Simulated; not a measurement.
# V3Sb2: what a guessed cell relaxes into

Where does this trial cell of V3Sb2 go when cell and atoms are let free?

Program: an electronic-structure code. Level of theory: DFT PBE, scalar-relativistic, plane waves, PAW. These are calculated values, not measurements.

1 further run of the same task is left out (set aside as unsound or not needed).

## Step 1: Starting point

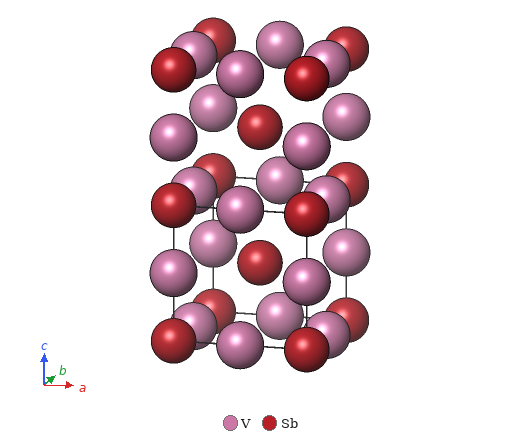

Start, viewed slightly off an axis; vanadium pink, antimony red. 1×1×2 cells are drawn. Atoms on the faces are drawn again on the opposite ones.

Coordinates:

```xyz
5
Lattice="4.6748 0.0000 0.0000 0.0000 4.6748 0.0000 0.0000 0.0000 4.6748" Properties=species:S:1:pos:R:3 pbc="T T T"
V     2.3374    0.0000    0.0000
V     0.0000    2.3374    0.0000
V     0.0000    0.0000    2.3374
Sb    2.3374    2.3374    2.3374
Sb    0.0000    0.0000    0.0000
```

The cell is invented: species swapped into a database cell of Tl2F3 (Pm-3m, No. 221), with Sb on the Tl sites and V on the F sites. Lengths come from tabulated atomic sizes and are only a guess.

## Step 2: The guess as it stands, on a coarse mesh

Input file input.yaml:

```yaml
crystal:
  lattice:
    - [4.67475177, 0.0, 0.0]
    - [0.0, 4.67475177, 0.0]
    - [0.0, 0.0, 4.67475177]
  atoms:
    - { symbol: V, position: [0.5, 0.0, 0.0], spin: 2.0 }
    - { symbol: V, position: [0.0, 0.5, 0.0], spin: 2.0 }
    - { symbol: V, position: [0.0, 0.0, 0.5], spin: 2.0 }
    - { symbol: Sb, position: [0.5, 0.5, 0.5] }
    - { symbol: Sb, position: [0.0, 0.0, 0.0] }
basis:
  ecutwfc: 420
kpoints:
  mp_grid: { grid: [4, 4, 4] }
hamiltonian:
  xc: pbe
scf:
  occupations: { method: gaussian, width: 0.1 }
  lower_state_search: "off"
output:
  forces: true
  stress: true
  eigenvalues: true
  populations: true
magnetization:
  spin_polarized: true
```

Started as:

```console
> dft run input.yaml --threads 1 --pin off --max-ram 2048MiB --backend cpu --events-out ev --progress --plain --runs-dir out
```

Output, cut to the lines that bear on the results:

```text
[...]
SCF converged after 18 iterations
Magnetization: 7.5822 μB (38.2911 up, 30.7089 down)
Absolute magnetization: 7.9427 μB (∫|ρ↑−ρ↓|, with the PAW one-centre terms)
Spin contamination: 0.1130 ħ² per cell (⟨S²⟩ above its minimum at these occupations)
Per-site moments (μB) at R_I (Å): [(1.9291764051154292, 0.9641675525625001), (1.9291764051154283, 0.9641675525625001), (1.9291764051154283, 0.9641675525625001), (-0.12244165028049454, 1.3635388292339616), (-0.008322148260922415, 0.9641675525625001)]
Free energy (F): -21699.596483 eV
[...]
E sigma→0 (E₀):  -21699.575679 eV
Entropy (-TS):   -0.041608 eV (-8.322 meV/atom)
Fermi energy:    12.777853 eV
[...]
--- Forces (eV/Å), atoms counted from 1 ---
  atom   1  V     -0.00000000    -0.00000000    -0.00000000
  atom   2  V      0.00000000    -0.00000000    -0.00000000
  atom   3  V      0.00000000     0.00000000    -0.00000000
  atom   4  Sb    -0.00000000    -0.00000000    -0.00000000
  atom   5  Sb     0.00000000    -0.00000000    -0.00000000
[...]
--- Stress (GPa, compression-positive) ---
       19.244819      -0.000000       0.000000
       -0.000000      19.244819       0.000000
        0.000000       0.000000      19.244819
  P = ⅓ Tr σ = 19.2448 GPa (192.448 kbar)
--- Band table (eV; the first three rows and the last of 20) ---
[...]
--- Löwdin populations: 5 sites ---
  site symbol       q [e]    m [muB]
     0      V     12.6155     2.6031
     1      V     12.6155     2.6031
     2      V     12.6155     2.6031
     3     Sb     15.4584    -0.3091
     4     Sb     15.1722    -0.1250
  spilling = 0.007576 (of n_electrons = 69.000000)
```

Run time: 8.7 s. Hardware: 1 thread of Arm Neoverse V2, shared host; peak memory 0.39 GiB.

By site:

```tsv
atom	moment in the atom's sphere (μB)	Löwdin electrons
V1	1.93	12.62
V2	1.93	12.62
V3	1.93	12.62
Sb4	-0.12	15.46
Sb5	-0.01	15.17
```

The Löwdin counts miss 0.52 of the 69 electrons, which the atomic orbitals do not span, so they are no charges.

Read-out: pressure 19.2 GPa, largest force 0.00 eV/Å, gap on this mesh none (metal). A guess like this is first relaxed loosely on the coarse mesh.

## Step 3: Rough relaxation on the coarse mesh

input.yaml: that of step 2 with these lines changed.

```diff
@@ -27 +27,6 @@
   spin_polarized: true
+relax:
+  adjacent_minimum: "off"
+  f_tol: 0.04
+  max_steps: 70
+  cell: { stress_tol: 0.4 }
```

Started as:

```console
> dft run input.yaml --threads 1 --pin off --max-ram 2048MiB --backend cpu --events-out ev --progress --plain --runs-dir out
```

Output:

```text
Warning: RAYON_NUM_THREADS=1 ignored (pool sized by the plan → 1); use --threads N
Engine: dft, aarch64-unknown-linux-gnu
Pseudopotentials: kind: paw
Pseudopotential: V, paw, valence charge 13, recommended cutoff 420 eV (normal), V.paw
Pseudopotential: Sb, paw, valence charge 15, recommended cutoff 420 eV (normal), Sb.paw
Functional definition: PBE
  parameter kappa = 0.804
  parameter beta = 0.06672455060314922
  exchange = pbe_x(kappa = kappa, mu = beta*pi^2/3)
  correlation = pbe_c(beta = beta)
Crystal: 5 atoms, lattice volume = 102.159 Å³
Basis set: ecut = 420 eV, 2007 PW (Γ), exchange–correlation on 64×64×64 points (8 copies of the dense FFT grid, shifted against one another)
Bands: 45, of which v1, the nominal top of the filled ones, is band 35 counted from 1 (34 counted from 0)
Symmetry: 48 space group operations
Space group: Pm-3m (ITA 221), of the structure as read, at distance tolerance 4.7e-5 Å
Magnetic group: BNS 221.92 (UNI 1594), of the structure as read, at distance tolerance 4.7e-5 Å
k-points: 10 of 64
Non-local potential: V, projectors of the file, l = 0: 3, l = 1: 2, l = 2: 3, l = 3: 1
Non-local potential: Sb, projectors of the file, l = 0: 2, l = 1: 2, l = 2: 2, l = 3: 2
PAW form: soft (Blöchl's): semilocal exchange-correlation on the pseudo side does not see the compensation charge
PAW one-centre angular grid: V, 590 points (default); XC on 64 Gauss nodes
PAW one-centre angular grid: Sb, 590 points (default); XC on 64 Gauss nodes
Initial density: superposition of atomic densities (chi_scale 0.1, normalization cell)
Starting moments: Σ|m| = 6 μB on 3 of 5 sites
Initial wavefunctions: pseudopotential atomic-orbital guess
Functional: x = pbe(κ = 0.804, μ = 0.2195149727645171), c = pbe(β = 0.06672455060314922)
SCF iter   1: F=—  HF=-21700.682071 eV  |F-HF|=—  |Δ(HF+E_count)|=         —  Δρ=4.07e-2 (↑2.64e-2 ↓4.07e-2)  dr2=7.37e0  dr2_m=3.08e-1  M=5.704 μB ∫|m|=5.897 μB  β_m=0.30  ethr=3.10e-3  ⟨swp⟩=6.4  Hψ=3331  notcnv=0
preconditioner: auto → Kerker (q_TF=auto, 2.556 Å⁻¹)  [metal: Δε(μ)=0.041 eV  Ē_g=5.041 eV  σ=0.100 eV  W_gap=0.23  n_scr=26 (ndim 8)  ℏωp=18.4 eV  f_vac=0.000  D(μ)=9.65/eV (n_scr^D=122)]
spin=Collinear: Kerker preconditioning applied to the charge; magnetization (m = ρ↑ − ρ↓) channel mixes plain (no charge-response kernel on spin).
SCF iter   2: F=—  HF=-21700.043324 eV  |F-HF|=—  |Δ(HF+E_count)|=   6.39e-1  Δρ=2.46e-2 (↑2.14e-2 ↓2.46e-2)  dr2=3.08e0  dr2_m=2.38e-1  M=5.720 μB ∫|m|=5.885 μB  β_m=0.30  ethr=3.10e-3  ⟨swp⟩=2.0  Hψ=1265  notcnv=0  defer=45
SCF iter   3: F=—  HF=-21699.584968 eV  |F-HF|=—  |Δ(HF+E_count)|=   4.58e-1  Δρ=1.59e-2 (↑1.59e-2 ↓1.11e-2)  dr2=6.57e-1  dr2_m=1.20e-1  M=5.940 μB ∫|m|=6.107 μB  β_m=0.30  ethr=3.10e-3  ⟨swp⟩=2.3  Hψ=1162  notcnv=0  defer=44
SCF iter   4: F=—  HF=-21699.478782 eV  |F-HF|=—  |Δ(HF+E_count)|=   1.06e-1  Δρ=1.10e-2 (↑1.10e-2 ↓6.96e-3)  dr2=7.55e-2  dr2_m=5.64e-2  M=6.113 μB ∫|m|=6.300 μB  β_m=1.00  ethr=9.52e-4  ⟨swp⟩=2.5  Hψ=1304  notcnv=0  defer=49
SCF iter   5: F=—  HF=-21699.558114 eV  |F-HF|=—  |Δ(HF+E_count)|=   7.93e-2  Δρ=5.42e-3 (↑5.42e-3 ↓3.69e-3)  dr2=1.43e-2  dr2_m=1.43e-2  M=6.417 μB ∫|m|=6.673 μB  β_m=1.00  ethr=1.09e-4  ⟨swp⟩=2.0  Hψ=1491  notcnv=0  defer=49
SCF iter   6: F=—  HF=-21699.564566 eV  |F-HF|=—  |Δ(HF+E_count)|=   6.45e-3  Δρ=2.46e-3 (↑2.46e-3 ↓2.26e-3)  dr2=5.07e-3  dr2_m=3.24e-3  M=6.579 μB ∫|m|=6.863 μB  β_m=1.00  ethr=2.08e-5  ⟨swp⟩=2.0  Hψ=1594  notcnv=0  defer=49
SCF iter   7: F=—  HF=-21699.570652 eV  |F-HF|=—  |Δ(HF+E_count)|=   6.09e-3  Δρ=2.09e-3 (↑2.09e-3 ↓1.59e-3)  dr2=1.58e-3  dr2_m=2.91e-3  M=6.710 μB ∫|m|=7.012 μB  β_m=0.30  ethr=7.35e-6  ⟨swp⟩=2.0  Hψ=1094  notcnv=0  defer=49
Mixer restart at iter 7: flushing history
spin-set hold released at iteration 7 (site moments contracting): the magnetisation degrees of freedom join the quasi-Newton model from the next iteration; the mixer history was flushed
SCF iter   8: F=—  HF=-21699.576435 eV  |F-HF|=—  |Δ(HF+E_count)|=   5.78e-3  Δρ=2.46e-3 (↑2.46e-3 ↓1.73e-3)  dr2=1.40e-3  dr2_m=3.89e-3  M=6.765 μB ∫|m|=7.071 μB  β_m=0.55  ethr=2.29e-6  ⟨swp⟩=1.6  Hψ=886  notcnv=0  defer=49
SCF iter   9: F=—  HF=-21699.586048 eV  |F-HF|=—  |Δ(HF+E_count)|=   9.61e-3  Δρ=2.26e-3 (↑2.26e-3 ↓2.01e-3)  dr2=7.79e-4  dr2_m=3.88e-3  M=6.960 μB ∫|m|=7.277 μB  β_m=0.77  ethr=2.04e-6  ⟨swp⟩=2.0  Hψ=1510  notcnv=0  defer=49
SCF iter  10: F=—  HF=-21699.592534 eV  |F-HF|=—  |Δ(HF+E_count)|=   6.49e-3  Δρ=3.64e-3 (↑3.64e-3 ↓1.63e-3)  dr2=5.36e-3  dr2_m=5.94e-3  M=7.251 μB ∫|m|=7.586 μB  β_m=0.20  ethr=1.13e-6  ⟨swp⟩=2.0  Hψ=1573  notcnv=0  defer=49
SCF iter  11: F=—  HF=-21699.593534 eV  |F-HF|=—  |Δ(HF+E_count)|=   1.00e-3  Δρ=1.26e-3 (↑1.17e-3 ↓1.26e-3)  dr2=3.92e-4  dr2_m=1.28e-3  M=7.331 μB ∫|m|=7.668 μB  β_m=0.61  ethr=1.13e-6  ⟨swp⟩=2.4  Hψ=1636  notcnv=0  defer=49
SCF iter  12: F=—  HF=-21699.595234 eV  |F-HF|=—  |Δ(HF+E_count)|=   1.70e-3  Δρ=2.18e-3 (↑2.18e-3 ↓1.38e-3)  dr2=8.50e-4  dr2_m=2.65e-3  M=7.652 μB ∫|m|=8.028 μB  β_m=0.77  ethr=5.69e-7  ⟨swp⟩=3.0  Hψ=1749  notcnv=0  defer=49
SCF iter  13: F=—  HF=-21699.596107 eV  |F-HF|=—  |Δ(HF+E_count)|=   8.73e-4  Δρ=7.20e-4 (↑7.20e-4 ↓6.34e-4)  dr2=9.47e-5  dr2_m=4.11e-4  M=7.509 μB ∫|m|=7.863 μB  β_m=0.76  ethr=5.69e-7  ⟨swp⟩=2.6  Hψ=1669  notcnv=0  defer=45
SCF iter  14: F=—  HF=-21699.596293 eV  |F-HF|=—  |Δ(HF+E_count)|=   1.85e-4  Δρ=5.90e-4 (↑5.90e-4 ↓4.67e-4)  dr2=5.11e-5  dr2_m=2.50e-4  M=7.531 μB ∫|m|=7.887 μB  β_m=0.86  ethr=1.37e-7  ⟨swp⟩=2.0  Hψ=1135  notcnv=0  defer=45
SCF iter  15: F=—  HF=-21699.596462 eV  |F-HF|=—  |Δ(HF+E_count)|=   1.70e-4  Δρ=3.00e-4 (↑3.00e-4 ↓2.36e-4)  dr2=1.21e-5  dr2_m=6.33e-5  M=7.560 μB ∫|m|=7.919 μB  β_m=0.93  ethr=7.41e-8  ⟨swp⟩=2.0  Hψ=1527  notcnv=0  defer=45
SCF iter  16: F=—  HF=-21699.596481 eV  |F-HF|=—  |Δ(HF+E_count)|=   1.81e-5  Δρ=6.60e-5 (↑6.60e-5 ↓5.20e-5)  dr2=7.77e-7  dr2_m=3.02e-6  M=7.578 μB ∫|m|=7.938 μB  β_m=0.96  ethr=1.75e-8  ⟨swp⟩=2.4  Hψ=1568  notcnv=0  defer=45
SCF iter  17: F=—  HF=-21699.596482 eV  |F-HF|=—  |Δ(HF+E_count)|=   1.56e-6  Δρ=2.87e-5 (↑2.87e-5 ↓2.14e-5)  dr2=1.35e-7  dr2_m=5.47e-7  M=7.580 μB ∫|m|=7.941 μB  β_m=0.98  ethr=1.13e-9  ⟨swp⟩=2.0  Hψ=1511  notcnv=0  defer=45
SCF iter  18: F=-21699.596483 eV  HF=-21699.596483 eV  |F-HF|=2.40e-10  |Δ(HF+E_count)|=   3.36e-7  Δρ=3.78e-7 (↑3.78e-7 ↓3.03e-7)  dr2=3.60e-10  dr2_m=3.16e-11  M=7.582 μB ∫|m|=7.943 μB  ethr=1.45e-10  ⟨swp⟩=10.2  Hψ=3681  notcnv=0
SCF 1 converged in 18 iterations: F = -21699.596483 eV  dr2 = 3.60e-10
relax step   1: F+E_penalty+E_count = -21699.59648253 eV  Δ(F+E_penalty+E_count) = +0.000e0 eV  max|allowed force component| = 2.814e-29 eV/Å  Δτ_max = 0.0000 Å  P = +19.245 GPa  Ω = 102.159 Å³  (18 SCF iters, dr2 threshold 1.00e-7 eV, accepted)
[... 20 lines left out ...]
relax step   2: F+E_penalty+E_count = -21700.72830931 eV  Δ(F+E_penalty+E_count) = -1.132e0 eV  max|allowed force component| = 2.264e-29 eV/Å  Δτ_max = 0.0000 Å  P = +5.708 GPa  Ω = 117.840 Å³  energy of the carried Pulay correction = -5.259e-3 eV  (10 SCF iters, dr2 threshold 5.00e-7 eV, accepted)
[... 14 lines left out ...]
relax step   3: F+E_penalty+E_count = -21700.89996511 eV  Δ(F+E_penalty+E_count) = -1.717e-1 eV  max|allowed force component| = 3.739e-29 eV/Å  Δτ_max = 0.0000 Å  P = +1.294 GPa  Ω = 125.976 Å³  energy of the carried Pulay correction = -7.705e-3 eV  (8 SCF iters, dr2 threshold 5.00e-7 eV, accepted)
[... 12 lines left out ...]
relax step   4: F+E_penalty+E_count = -21700.90869962 eV  Δ(F+E_penalty+E_count) = -8.735e-3 eV  max|allowed force component| = 1.136e-28 eV/Å  Δτ_max = 0.0000 Å  P = -0.334 GPa  Ω = 129.241 Å³  energy of the carried Pulay correction = -8.639e-3 eV  (7 SCF iters, dr2 threshold 5.00e-7 eV, accepted)
[... 12 lines left out ...]
relax step   5: F+E_penalty+E_count = -21700.93534206 eV  Δ(F+E_penalty+E_count) = -2.664e-2 eV  max|allowed force component| = 9.603e-29 eV/Å  Δτ_max = 0.0000 Å  P = +0.093 GPa  Ω = 129.241 Å³  stress off target by 9.33e-2 GPa  SCF on the basis re-selected at this cell (its energy is not comparable with the rows above)  (6 SCF iters)
basis re-selected at this cell: Δ(F+E_penalty+E_count) = -2.664e-2 eV, ΔP = +0.427 GPa vs the last step (what re-selecting the basis moved, of the pressure what is left beyond the Pulay correction that the steps carried, after the strain that the cell walked since its last selection, with what the two solves' SCF thresholds leave and, on support functions, any second-order correction that the steps lacked; it is no measure of the basis error at this ecutwfc). The dense FFT grid was sized anew with the basis: this SCF ran on 36×36×36 points, the steps before it on 32×32×32, so part of this shift can come from that change (see relax.cell in the input reference). This SCF's stress stands 9.33e-2 GPa from its target on what of the cell is left free (relax.cell.stress_tol is 4.00e-1 GPa) and its largest allowed force component is 9.60e-29 eV/Å (relax.f_tol is 4.00e-2 eV/Å): within both
SCF converged after 6 iterations
Magnetization: 9.0611 μB (39.0305 up, 29.9695 down)
Absolute magnetization: 10.0796 μB (∫|ρ↑−ρ↓|, with the PAW one-centre terms)
Spin contamination: 0.2892 ħ² per cell (⟨S²⟩ above its minimum at these occupations)
Per-site moments (μB) at R_I (Å): [(2.4789010025061917, 1.0427820422419343), (2.4789010025061926, 1.0427820422419343), (2.4789010025061926, 1.0427820422419343), (-0.3720533336759491, 1.4747165067376573), (-0.07016591472381456, 1.0427820422419343)]
Free energy (F): -21700.935342 eV
Harris-Foulkes:  -21700.935342 eV  (|F-HF|=1.74e-9)
Internal energy: -21700.915642 eV  (E = F + TS)
E sigma→0 (E₀):  -21700.925492 eV
Entropy (-TS):   -0.019700 eV (-3.940 meV/atom)
Fermi energy:    9.364753 eV
--- Per-component energies (eV) ---
  E_band       = -1067.113860
  E_kinetic    = 1415.223738
  E_local      = -7610.764934  (includes V_loc(G=0)·N_el)
  E_nonlocal   = 610.587738
  E_hartree    = 3400.680916
  E_xc         = -659.922256
  E_vxc        = -677.398825  (∫ρ·V_xc dr)
  E_paw        = -12504.601841  (= ΣΔE_a)
  E_vpaw       = -1606.124757  (= ΣTr[D̂ρ^β])
  E_aug_tail   = 0.000810  (compensation charges beyond the density's cutoff)
  E_ewald      = -6352.119815
  E_smearing   = -0.019700  (= −TS)
  E_closure    = -0.000000  (closes the sum)
  Σ components = -21700.935342   (vs F -21700.935342, Δ=0.00e0)
--- Forces (eV/Å), atoms counted from 1 ---
  atom   1  V      0.00000000     0.00000000     0.00000000
  atom   2  V      0.00000000    -0.00000000     0.00000000
  atom   3  V      0.00000000    -0.00000000     0.00000000
  atom   4  Sb    -0.00000000    -0.00000000     0.00000000
  atom   5  Sb    -0.00000000     0.00000000    -0.00000000
  max |Σ_I F_I| component: 1.09e-28 eV/Å
--- Stress (GPa, compression-positive) ---
        0.093261      -0.000000       0.000000
       -0.000000       0.093261       0.000000
        0.000000       0.000000       0.093261
  P = ⅓ Tr σ = 0.0933 GPa (0.933 kbar)
--- Band table (eV; the first three rows and the last of 20) ---
  k-point 0 ↑: bands = ["-55.6218", "-55.6176", "-55.6176", "-29.5952", "-29.5952", "-29.5952", "-29.4860", "-29.4860", "-29.4860", "-29.4844", "-29.4844", "-29.4844", "-19.5289", "-19.5289", "-19.4283", "-19.4283", "-19.4283", "-19.3856", "-19.3856", "-19.3856", "-19.3853", "-19.3853", "-1.7150", "0.8760", "6.3304", "6.3304", "6.3304", "7.6028", "7.6028", "7.6028", "7.8205", "7.8205", "8.4514", "8.8467", "8.8467", "9.0007", "9.0007", "9.0007", "9.6246", "9.6246", "9.6246", "9.6263", "9.6263", "9.6263", "9.7368"]
[... 3 lines left out ...]
--- Relaxed structure (4 steps of the walk, 4 accepted, 1 SCFs on fresh bases) ---
  F+E_penalty+E_count = -21700.93534206 eV   max|allowed force component| = 9.603e-29 eV/Å   (the final SCF, on the basis selected at the relaxed cell)
  cell:  # Å, volume = 129.2405 Å³
    - [5.055912932082107, -2.4354989088396918e-33, 3.851859888774472e-34]
    - [-1.921917590336429e-33, 5.055912932082107, 2.5679065925163143e-34]
    - [1.925929944387236e-33, 2.5679065925163143e-34, 5.055912932082107]
  atoms:
    - { symbol: V, position: [0.5000000000000001, -1.0728789055262319e-37, -1.2874546868610367e-36] }
    - { symbol: V, position: [7.982219058470834e-36, 0.5000000000000001, 1.287454686862913e-36] }
    - { symbol: V, position: [1.9740971864566045e-36, -1.0728789056692782e-37, 0.5000000000000001] }
    - { symbol: Sb, position: [0.5000000000000001, 0.5000000000000001, 0.5000000000000001] }
    - { symbol: Sb, position: [3.690703435648618e-36, 2.5749093737128356e-36, 1.287454686850422e-36] }
--- Löwdin populations: 5 sites ---
  site symbol       q [e]    m [muB]
     0      V     12.4638     3.2311
     1      V     12.4638     3.2311
     2      V     12.4638     3.2311
     3     Sb     15.6246    -0.6392
     4     Sb     15.5278    -0.2556
  spilling = 0.006612 (of n_electrons = 69.000000)
```

It took 30 s on 1 thread of Arm Neoverse V2, shared host; peak memory 0.45 GiB.

The steps of the relaxation:

```
step  energy from step 1 (eV/cell)  largest force component (eV/Å)  pressure (GPa)  volume (Å³)
   1                        0.0000                          0.0000           19.24       102.16
   2                       -1.1318                          0.0000            5.71       117.84
   3                       -1.3035                          0.0000            1.29       125.98
   4                       -1.3122                          0.0000           -0.33       129.24
   5                       -1.3389                          0.0000            0.09       129.24
```

Step 1 is the start. Step 5 repeats the geometry before it on a plane-wave basis chosen anew for that cell, so its energy need not be comparable with the rows above.

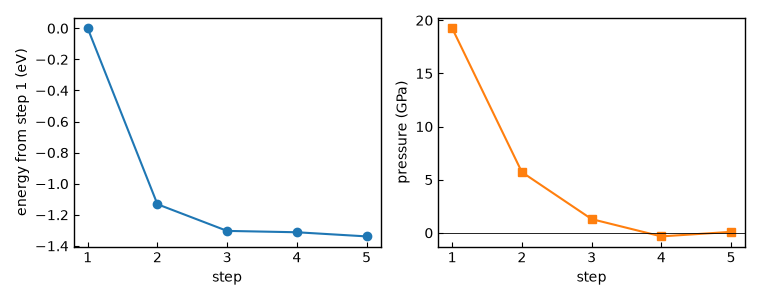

Energy and pressure along the relaxation.

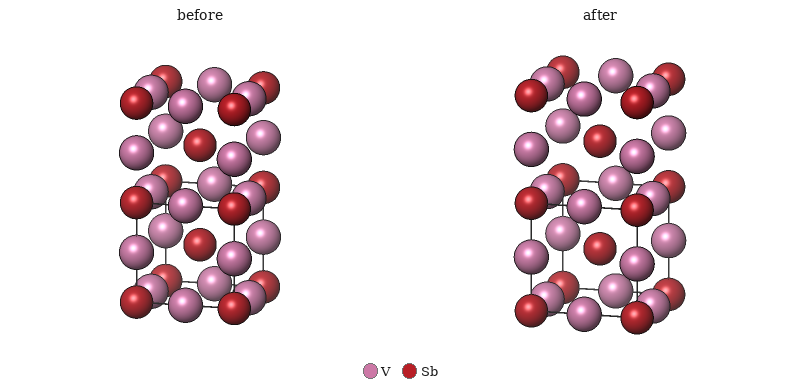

Before and after, at one scale.

|  | before | after | change |
| --- | --- | --- | --- |
| a (Å) | 4.675 | 5.056 | +8.2 % |
| b (Å) | 4.675 | 5.056 | +8.2 % |
| c (Å) | 4.675 | 5.056 | +8.2 % |
| volume (Å³/atom) | 20.43 | 25.85 | +26.5 % |
| shortest distance (Å) | 2.337 | 2.528 | +8.2 % |
| space group (0.01 Å) | Pm-3m | Pm-3m | same |

Forces and stress were held to the start's 48 operations: a distortion of lower symmetry was not tested.

Site by site:

```tsv
atom	moment in the atom's sphere (μB)	Löwdin electrons
V1	2.48	12.46
V2	2.48	12.46
V3	2.48	12.46
Sb4	-0.37	15.62
Sb5	-0.07	15.53
```

The Löwdin counts miss 0.46 of the 69 electrons, which the atomic orbitals do not span, so they are no charges.

[end of part 1 of 2]
